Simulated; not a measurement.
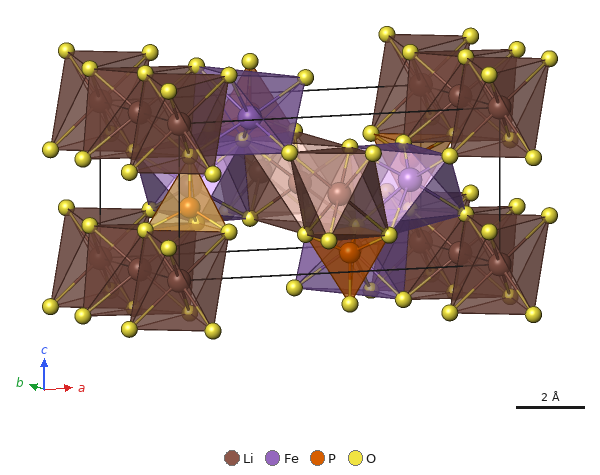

**Figure 1.** The structure (polyhedral view of the cell of the calculation, seen slightly off an axis; polyhedra are completed across the faces of the cell).

# Run report: LiFePO₄, field-gradient calculation (part 1 of 2)

LiFePO₄ (Pnma, 28 atoms in the cell), computed with DFT, PBE, plane-wave PAW, default files, scalar-relativistic, frozen cores, spin-polarised.

It belongs to a series of runs on one base structure; here: antiparallel start moments at the relaxed positions. Figures and captions count atoms from 1; the log counts them from 0 in places.

Log:
```
Engine: dft, x86_64-unknown-linux-gnu
Pseudopotentials: kind: paw
Pseudopotential: Li, paw, valence charge 3, recommended cutoff 420 eV (normal), Li.paw
Pseudopotential: Fe, paw, valence charge 16, recommended cutoff 420 eV (normal), Fe.paw
Pseudopotential: P, paw, valence charge 5, recommended cutoff 420 eV (normal), P.paw
Pseudopotential: O, paw, valence charge 6, recommended cutoff 420 eV (normal), O.paw
Functional definition: PBE
  parameter kappa = 0.804
  parameter beta = 0.06672455060314922
  exchange = pbe_x(kappa = kappa, mu = beta*pi^2/3)
  correlation = pbe_c(beta = beta)
Crystal: 28 atoms, lattice volume = 290.845 Å³
Basis set: ecut = 420 eV, 5685 PW (Γ), exchange–correlation on 144×90×64 points (8 copies of the dense FFT grid, shifted against one another)
Bands: 132, of which v1, the nominal top of the filled ones, is band 96 counted from 1 (95 counted from 0)
Symmetry: 4 space group operations
Space group: Pmn21 (ITA 31), of the structure as read, at distance tolerance 6.6e-5 Å
Magnetic group: BNS 62.445 (UNI 543), of the structure as read, at distance tolerance 6.6e-5 Å
k-points: 18 of 60 (time reversal used)
Non-local potential: Li, projectors of the file, l = 0: 3, l = 1: 2, l = 2: 1
Non-local potential: Fe, projectors of the file, l = 0: 3, l = 1: 2, l = 2: 3, l = 3: 1
Non-local potential: P, projectors of the file, l = 0: 2, l = 1: 2, l = 2: 2
Non-local potential: O, projectors of the file, l = 0: 2, l = 1: 2, l = 2: 1
PAW form: soft (Blöchl's): semilocal exchange-correlation on the pseudo side does not see the compensation charge
PAW one-centre angular grid: Li, 110 points (default); XC on 64 Gauss nodes
PAW one-centre angular grid: Fe, 590 points (default); XC on 64 Gauss nodes
PAW one-centre angular grid: P, 110 points (default); XC on 64 Gauss nodes
PAW one-centre angular grid: O, 110 points (default); XC on 64 Gauss nodes
Initial density: superposition of atomic densities (chi_scale 0.1, normalization cell, long waves kept (reshape's long-wave potential 0.17 eV rms))
Starting moments: Σ|m| = 16 μB on 4 of 28 sites
Starting magnetic order: antiferromagnet; an inversion exchanges its spin sublattices: spin-degenerate at every k-point
Initial wavefunctions: pseudopotential atomic-orbital guess
Functional: x = pbe(κ = 0.804, μ = 0.2195149727645171), c = pbe(β = 0.06672455060314922)
SCF iter   1: F=—  HF=-30870.789098 eV  |F-HF|=—  |Δ(HF+E_count)|=         —  Δρ=9.32e-2 (↑9.32e-2 ↓9.32e-2)  dr2=9.21e1  dr2_m=1.32e0  M=-0.000 μB ∫|m|=15.089 μB  β_m=0.30  ethr=3.10e-3  ⟨swp⟩=6.7  Hψ=20953  notcnv=0  defer=262
Mixer restart at iter 1: flushing history
preconditioner: auto → Kerker (q_TF=auto, 2.546 Å⁻¹)  [metal: Δε(μ)=0.019 eV  Ē_g=14.424 eV  σ=0.020 eV  W_gap=0.23  n_scr=78 (ndim 8)  ℏωp=26.8 eV  f_vac=0.000  D(μ)=28.24/eV (n_scr^D=362)]
spin=Collinear: Kerker preconditioning applied to the charge; magnetization (m = ρ↑ − ρ↓) channel mixes plain (no charge-response kernel on spin).
SCF iter   2: F=—  HF=-30861.245898 eV  |F-HF|=—  |Δ(HF+E_count)|=    9.54e0  Δρ=4.24e-2 (↑4.24e-2 ↓4.24e-2)  dr2=2.38e1  dr2_m=3.65e-1  M=0.000 μB ∫|m|=15.683 μB  β_m=0.39  ethr=3.10e-3  ⟨swp⟩=3.0  Hψ=9432  notcnv=0  defer=1008
SCF iter   3: F=—  HF=-30857.361842 eV  |F-HF|=—  |Δ(HF+E_count)|=    3.88e0  Δρ=2.17e-2 (↑2.17e-2 ↓2.17e-2)  dr2=5.67e0  dr2_m=2.04e-1  M=-0.000 μB ∫|m|=15.774 μB  β_m=0.55  ethr=3.10e-3  ⟨swp⟩=2.5  Hψ=7676  notcnv=0  defer=1006
SCF iter   4: F=—  HF=-30856.401519 eV  |F-HF|=—  |Δ(HF+E_count)|=   9.60e-1  Δρ=1.05e-2 (↑1.05e-2 ↓1.05e-2)  dr2=6.95e-1  dr2_m=6.44e-2  M=0.000 μB ∫|m|=15.874 μB  β_m=0.70  ethr=2.96e-3  ⟨swp⟩=3.3  Hψ=6454  notcnv=0  defer=988
SCF iter   5: F=—  HF=-30856.667448 eV  |F-HF|=—  |Δ(HF+E_count)|=   2.66e-1  Δρ=5.06e-3 (↑5.06e-3 ↓5.06e-3)  dr2=1.93e-1  dr2_m=1.04e-2  M=-0.000 μB ∫|m|=15.899 μB  β_m=0.83  ethr=3.62e-4  ⟨swp⟩=3.4  Hψ=8645  notcnv=0  defer=988
SCF iter   6: F=—  HF=-30856.693721 eV  |F-HF|=—  |Δ(HF+E_count)|=   2.63e-2  Δρ=1.57e-3 (↑1.57e-3 ↓1.57e-3)  dr2=1.70e-2  dr2_m=3.52e-3  M=0.000 μB ∫|m|=15.886 μB  β_m=0.92  ethr=1.00e-4  ⟨swp⟩=3.4  Hψ=8914  notcnv=0  defer=988
SCF iter   7: F=—  HF=-30856.699826 eV  |F-HF|=—  |Δ(HF+E_count)|=   6.11e-3  Δρ=7.34e-4 (↑7.30e-4 ↓7.34e-4)  dr2=2.59e-3  dr2_m=5.20e-4  M=-0.000 μB ∫|m|=15.881 μB  β_m=0.88  ethr=8.84e-6  ⟨swp⟩=2.6  Hψ=7871  notcnv=0  defer=988
SCF iter   8: F=—  HF=-30856.700582 eV  |F-HF|=—  |Δ(HF+E_count)|=   7.56e-4  Δρ=3.74e-4 (↑3.74e-4 ↓3.66e-4)  dr2=6.85e-4  dr2_m=1.58e-4  M=0.000 μB ∫|m|=15.880 μB  β_m=0.94  ethr=1.35e-6  ⟨swp⟩=2.0  Hψ=6815  notcnv=0  defer=988
SCF iter   9: F=—  HF=-30856.700816 eV  |F-HF|=—  |Δ(HF+E_count)|=   2.35e-4  Δρ=2.48e-4 (↑2.41e-4 ↓2.48e-4)  dr2=4.57e-4  dr2_m=2.32e-5  M=-0.000 μB ∫|m|=15.880 μB  β_m=0.89  ethr=3.57e-7  ⟨swp⟩=2.0  Hψ=7904  notcnv=0  defer=988
SCF iter  10: F=—  HF=-30856.700799 eV  |F-HF|=—  |Δ(HF+E_count)|=   1.70e-5  Δρ=8.74e-5 (↑8.63e-5 ↓8.74e-5)  dr2=3.18e-5  dr2_m=7.78e-6  M=0.000 μB ∫|m|=15.880 μB  β_m=0.94  ethr=2.38e-7  ⟨swp⟩=2.0  Hψ=7022  notcnv=0  defer=988
SCF iter  11: F=—  HF=-30856.700852 eV  |F-HF|=—  |Δ(HF+E_count)|=   5.27e-5  Δρ=8.33e-5 (↑8.33e-5 ↓7.41e-5)  dr2=3.61e-5  dr2_m=3.21e-6  M=-0.000 μB ∫|m|=15.880 μB  β_m=0.90  ethr=1.66e-8  ⟨swp⟩=3.0  Hψ=8542  notcnv=0  defer=988
SCF iter  12: F=—  HF=-30856.700852 eV  |F-HF|=—  |Δ(HF+E_count)|=   5.01e-7  Δρ=3.41e-5 (↑3.07e-5 ↓3.41e-5)  dr2=5.30e-6  dr2_m=9.91e-7  M=0.000 μB ∫|m|=15.880 μB  β_m=0.95  ethr=1.66e-8  ⟨swp⟩=2.0  Hψ=8274  notcnv=0  defer=988
SCF iter  13: F=—  HF=-30856.700856 eV  |F-HF|=—  |Δ(HF+E_count)|=   4.07e-6  Δρ=2.72e-5 (↑2.33e-5 ↓2.72e-5)  dr2=3.93e-6  dr2_m=2.79e-7  M=-0.000 μB ∫|m|=15.879 μB  β_m=0.91  ethr=2.76e-9  ⟨swp⟩=3.0  Hψ=8525  notcnv=0  defer=988
SCF iter  14: F=—  HF=-30856.700855 eV  |F-HF|=—  |Δ(HF+E_count)|=   2.52e-7  Δρ=1.72e-5 (↑1.29e-5 ↓1.72e-5)  dr2=1.39e-6  dr2_m=1.50e-7  M=0.000 μB ∫|m|=15.879 μB  β_m=0.93  ethr=2.04e-9  ⟨swp⟩=2.3  Hψ=8226  notcnv=0  defer=988
SCF iter  15: F=—  HF=-30856.700855 eV  |F-HF|=—  |Δ(HF+E_count)|=   1.86e-8  Δρ=7.97e-6 (↑7.04e-6 ↓7.97e-6)  dr2=3.90e-7  dr2_m=2.63e-8  M=0.000 μB ∫|m|=15.879 μB  β_m=0.90  ethr=7.22e-10  ⟨swp⟩=2.8  Hψ=8313  notcnv=0  defer=988
SCF iter  16: F=—  HF=-30856.700855 eV  |F-HF|=—  |Δ(HF+E_count)|=   1.78e-9  Δρ=2.58e-6 (↑2.58e-6 ↓2.44e-6)  dr2=5.88e-8  dr2_m=3.18e-9  M=0.000 μB ∫|m|=15.879 μB  β_m=0.95  ethr=2.03e-10  ⟨swp⟩=2.4  Hψ=8242  notcnv=0  defer=988
SCF iter  17: F=-30856.700855 eV  HF=-30856.700855 eV  |F-HF|=8.96e-9  |Δ(HF+E_count)|=  4.04e-10  Δρ=1.30e-6 (↑1.28e-6 ↓1.30e-6)  dr2=1.46e-8  dr2_m=1.30e-9  M=-0.000 μB ∫|m|=15.879 μB  ethr=3.06e-11  ⟨swp⟩=15.4  Hψ=32220  notcnv=0
SCF 1 converged in 17 iterations: F = -30856.700855 eV  dr2 = 1.46e-8
  greatest PAW one-centre occupation: 1.005 electrons in one spin orbital (limit 2), on the Fe atom at site 5 (counted from 0), in its partial waves of l = 1
```

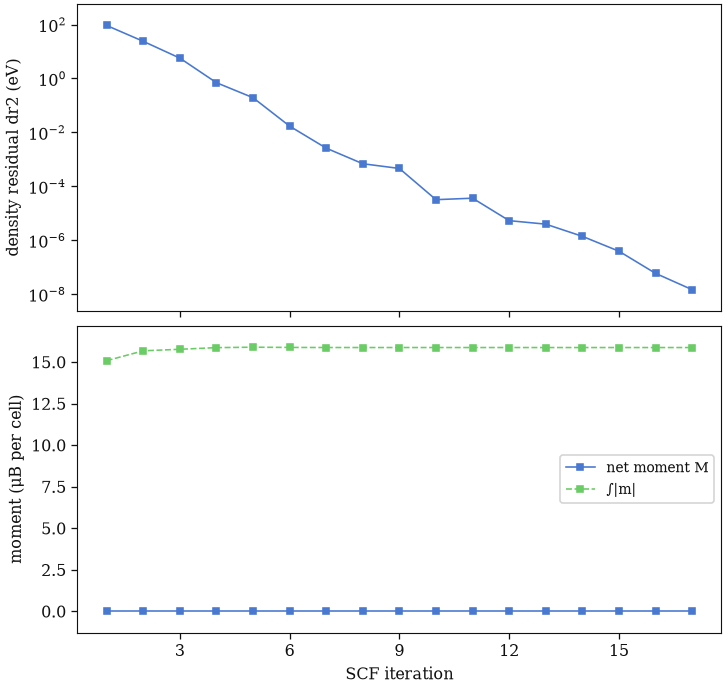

**Figure 2.** Convergence of the self-consistent field: density residual dr2 and magnetic moment against the SCF iteration. The residual falls almost steadily, with no more than small rises. The net moment stays at 0.0 μB per cell.

```
WARN: an SCF from antiferromagnetic starting moments (0.00, 0.00, 0.00, 0.00, 4.00, -4.00, 4.00, -4.00, 0.00, 0.00, 0.00, 0.00, 0.00, 0.00, 0.00, 0.00, 0.00, 0.00, 0.00, 0.00, 0.00, 0.00, 0.00, 0.00, 0.00, 0.00, 0.00, 0.00 Bohr magnetons, atom by atom) was not made, by what the run has read of turns of its moments that order reads lower: the deck asks for what bars it, or types moments that do (magnetization.spin_polarized, in the input reference, names some of the keys), or the run goes by scf.lower_state_search: light, the default, which as a rule tries one only behind a close that has lost an order of both signs, or on which an open d or half-filled 4f shell of a PAW file has lost a moment that was set nearer to Hund's than to what is left; or, under a Hubbard U, one that names an f shell that the input leaves bare beside given moments, or a larger moment for a shell of low spin that is given one. standard, with a start from the atoms, tries one behind each close (in a relaxation, ahead of its steps or at their end). To set out from that order, type those moments (crystal.atoms[].spin; where shells were raised to Hund's moment, beside crystal.symmetry.detect: false) under scf.lower_state_search: light. The bands of the close that named these starting moments, or of the one ahead of a search that led to it (under cold or Methfessel-Paxton smearing those of the Gaussian ahead of it) read a cost of -64.26 meV for the turn to them, carried on from a small turn (-64.26 by the pairs of d shells alone)
SCF converged after 17 iterations
Magnetization: -0.0000 μB (96.0000 up, 96.0000 down)
Absolute magnetization: 15.8802 μB (∫|ρ↑−ρ↓|, with the PAW one-centre terms)
Spin contamination: 7.9942 ħ² per cell (⟨S²⟩ above its minimum at these occupations)
Per-site moments (μB) at R_I (Å): [(-1.2779120149639752e-10, 0.8559324470910903), (-1.2779134465594927e-10, 0.8559324470910903), (-1.2779137461640588e-10, 0.8559324470910903), (-1.2779136355719307e-10, 0.8559324470910903), (3.3269500443891977, 0.8446952580811431), (3.326950044389198, 0.8446952580811434), (-3.326949981149344, 0.8446952580811433), (-3.326949981149341, 0.8446952580811433), (0.0040130992982413925, 0.6331123770071028), (0.004013099298241603, 0.633112377007103), (-0.004013089316387284, 0.6331123770071027), (-0.004013089316388073, 0.6331123770071028), (0.02863253660015617, 0.6331123770071028), (0.028632536600156095, 0.633112377007103), (-0.02863254649042157, 0.6331123770071027), (-0.028632546490421792, 0.6331123770071028), (0.02477436350669687, 0.6415946729303653), (0.024774363506696966, 0.6415946729303644), (-0.02477442462988595, 0.6415946729303645), (-0.02477442462988595, 0.6415946729303652), (0.0722004459410106, 0.648975787052384), (0.07220044594101066, 0.6489757870523839), (-0.07220046025508806, 0.6489757870523839), (-0.07220046025508826, 0.6489757870523841), (-0.0722004602550883, 0.6489757870523841), (-0.07220046025508794, 0.648975787052384), (0.07220044594101048, 0.6489757870523839), (0.07220044594101051, 0.6489757870523838)]
Free energy (F): -30856.700855 eV
Harris-Foulkes:  -30856.700855 eV  (|F-HF|=8.96e-9)
Internal energy: -30856.700847 eV  (E = F + TS)
E sigma→0 (E₀):  -30856.700851 eV
Entropy (-TS):   -0.000008 eV (-0.000 meV/atom)
Fermi energy:    9.130040 eV
--- Per-component energies (eV) ---
  E_band       = -1982.373983
  E_kinetic    = 4601.049175
  E_local      = -19105.272648  (includes V_loc(G=0)·N_el)
  E_nonlocal   = 1690.934551
  E_hartree    = 7566.215382
  E_xc         = -1940.595347
  E_vxc        = -2410.815981  (∫ρ·V_xc dr)
  E_paw        = -10386.822020  (= ΣΔE_a)
  E_vpaw       = -1890.728831  (= ΣTr[D̂ρ^β])
  E_aug_tail   = 0.043112  (compensation charges beyond the density's cutoff)
  E_ewald      = -13282.253053
  E_smearing   = -0.000008  (= −TS)
  E_closure    = -0.000000  (closes the sum)
  Σ components = -30856.700855   (vs F -30856.700855, Δ=0.00e0)
--- Forces (eV/Å), atoms counted from 1 ---
  atom   1  Li     0.00000013    -0.00000022    -0.00000022
  atom   2  Li    -0.00000013     0.00000022    -0.00000022
  atom   3  Li    -0.00000013    -0.00000022    -0.00000022
  atom   4  Li     0.00000013     0.00000022    -0.00000022
  atom   5  Fe     0.01811316    -0.00000000     0.00335880
  atom   6  Fe    -0.01811316    -0.00000000     0.00335880
  atom   7  Fe     0.01811247     0.00000000    -0.00335961
  atom   8  Fe    -0.01811247     0.00000000    -0.00335961
  atom   9  P      0.01102523    -0.00000000    -0.00180988
  atom  10  P     -0.01102523    -0.00000000    -0.00180988
  atom  11  P      0.01102290     0.00000000     0.00181006
  atom  12  P     -0.01102290     0.00000000     0.00181006
  atom  13  O     -0.00234446    -0.00000000    -0.00481196
  atom  14  O      0.00234446    -0.00000000    -0.00481196
  atom  15  O     -0.00234443     0.00000000     0.00481080
  atom  16  O      0.00234443     0.00000000     0.00481080
  atom  17  O     -0.01103262    -0.00000000    -0.01479425
  atom  18  O      0.01103262    -0.00000000    -0.01479425
  atom  19  O     -0.01103485     0.00000000     0.01479414
  atom  20  O      0.01103485     0.00000000     0.01479414
  atom  21  O     -0.00617796    -0.00439916     0.00730598
  atom  22  O      0.00617796     0.00439916     0.00730598
  atom  23  O     -0.00617730     0.00440044    -0.00730465
  atom  24  O      0.00617730    -0.00440044    -0.00730465
  atom  25  O      0.00617730     0.00440044    -0.00730465
  atom  26  O     -0.00617730    -0.00440044    -0.00730465
  atom  27  O      0.00617796    -0.00439916     0.00730598
  atom  28  O     -0.00617796     0.00439916     0.00730598
  max |Σ_I F_I| component: 6.21e-7 eV/Å
--- Stress (GPa, compression-positive) ---
        2.240260       0.000000      -0.000000
        0.000000       2.244620       0.000000
       -0.000000       0.000000       2.530150
  P = ⅓ Tr σ = 2.3383 GPa (23.383 kbar)
```

Run time: the run behind this (28 atoms in its input) took 4.7 min (wall time) on 4 threads of AMD EPYC (Zen 3), with a peak memory of 1.8 GiB. Launch command: `dft run input.yaml --threads 4 --pin off --max-ram 8192MiB --backend cpu --events-out ev --progress --plain --runs-dir out`. The host was shared with other jobs. The program was a development build.
